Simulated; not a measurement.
# AlH₃Cl (doublet): trial inputs and their diagnosis at distance Al1–H4 along a hydrogen transfer = 1.702 Å

1 input is run for AlH₃Cl (doublet) as typed; the log has to tell whether the result can be used and what must change.

The runs use an electronic-structure code, Gaussian basis; the settings change from run to run.

**1. The system**

The geometry derives from fragments relaxed apart (PBE0/def2-TZVP) and kept rigid, so it is no stationary point. A hydrogen atom is moved between rigid fragments.

5 atoms, charge 0, spin multiplicity 2.

Atoms are counted from 1 here; the program's logs count them from 0.

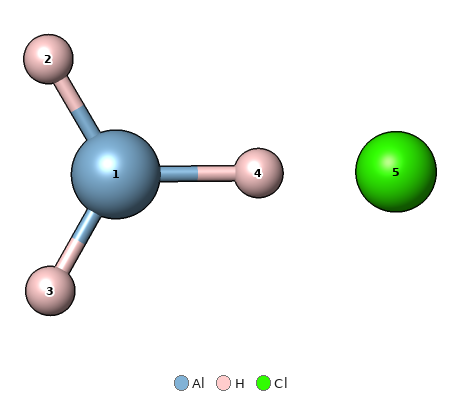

The structure; aluminium light blue, hydrogen pink, chlorine green; atoms are numbered from 1 in the order of the file.

**2. Try 1**

Contents of in.yaml:

```yaml
crystal:
  periodic: [false, false, false]
  atoms:
    - {symbol: Al, position_ang: [-1.812937, 0.000000, 0.000000]}
    - {symbol: H, position_ang: [-2.605861, 1.373384, 0.000000]}
    - {symbol: H, position_ang: [-2.605861, -1.373384, 0.000000]}
    - {symbol: H, position_ang: [-0.110937, 0.000000, 0.000000]}
    - {symbol: Cl, position_ang: [1.531063, 0.000000, 0.000000]}
basis:
  gaussian: {orbitals: cc-pVDZ}
magnetization: {spin_polarized: false, initial_magnetization: 1}
correlation: {active_space: {ras: {orbitals: [6, 1, 34], electrons: 10, max_holes: 2, max_particles: 2}, fixed_orbitals: true}}
accuracy: high
```

Run with:

```bash
$ dft run in.yaml --threads 1 --pin off --events-out ev --progress --plain --max-ram 2393MiB
```

The log of the run:

```text
Functional definition: HF
  name "HF"
  cite "Fock, Z. Phys. 61, 126 (1930) doi:10.1007/BF01340294"
  parent pbe
  exchange = exact_x
  correlation = 0
1068 factors; integrals over basis functions are off by at most 3.7e-9 eV
mean field evaluation 1: about -19130.6473 eV, gradient 1.3e1 eV
mean field evaluation 2: about -19130.6499 eV, gradient 1.3e1 eV
mean field evaluation 4: about -19131.9302 eV, gradient 1.3e0 eV
mean field evaluation 8: about -19131.9673 eV, gradient 1.5e-1 eV
mean field -19131.96809102 eV, -703.0868592314 hartree, gradient 1.9e-8 eV, S^2 0.750000; 0 other end points of the search recorded, 0 dependent functions left out
reference -19131.96809102 eV, -703.0868592314 hartree; 17, 16 occupied and 34, 35 virtual orbitals, 1068 factors
Error: 10 electrons in 41 orbitals form no window around the highest filled level of the reference
```

Run time: 0.99 s. Hardware: 1 thread of Arm Neoverse V1, shared host.

What is wrong: The run stopped with an error. The electron count of the restricted space is wrong. Cure: count the correlated electrons again.

**3. Summary**

```tsv
try	level	ended	cause	time
1	CISD/cc-pVDZ	stopped by an error	the electron count of the restricted space is wrong	0.99 s
```

1 stopped by an error.
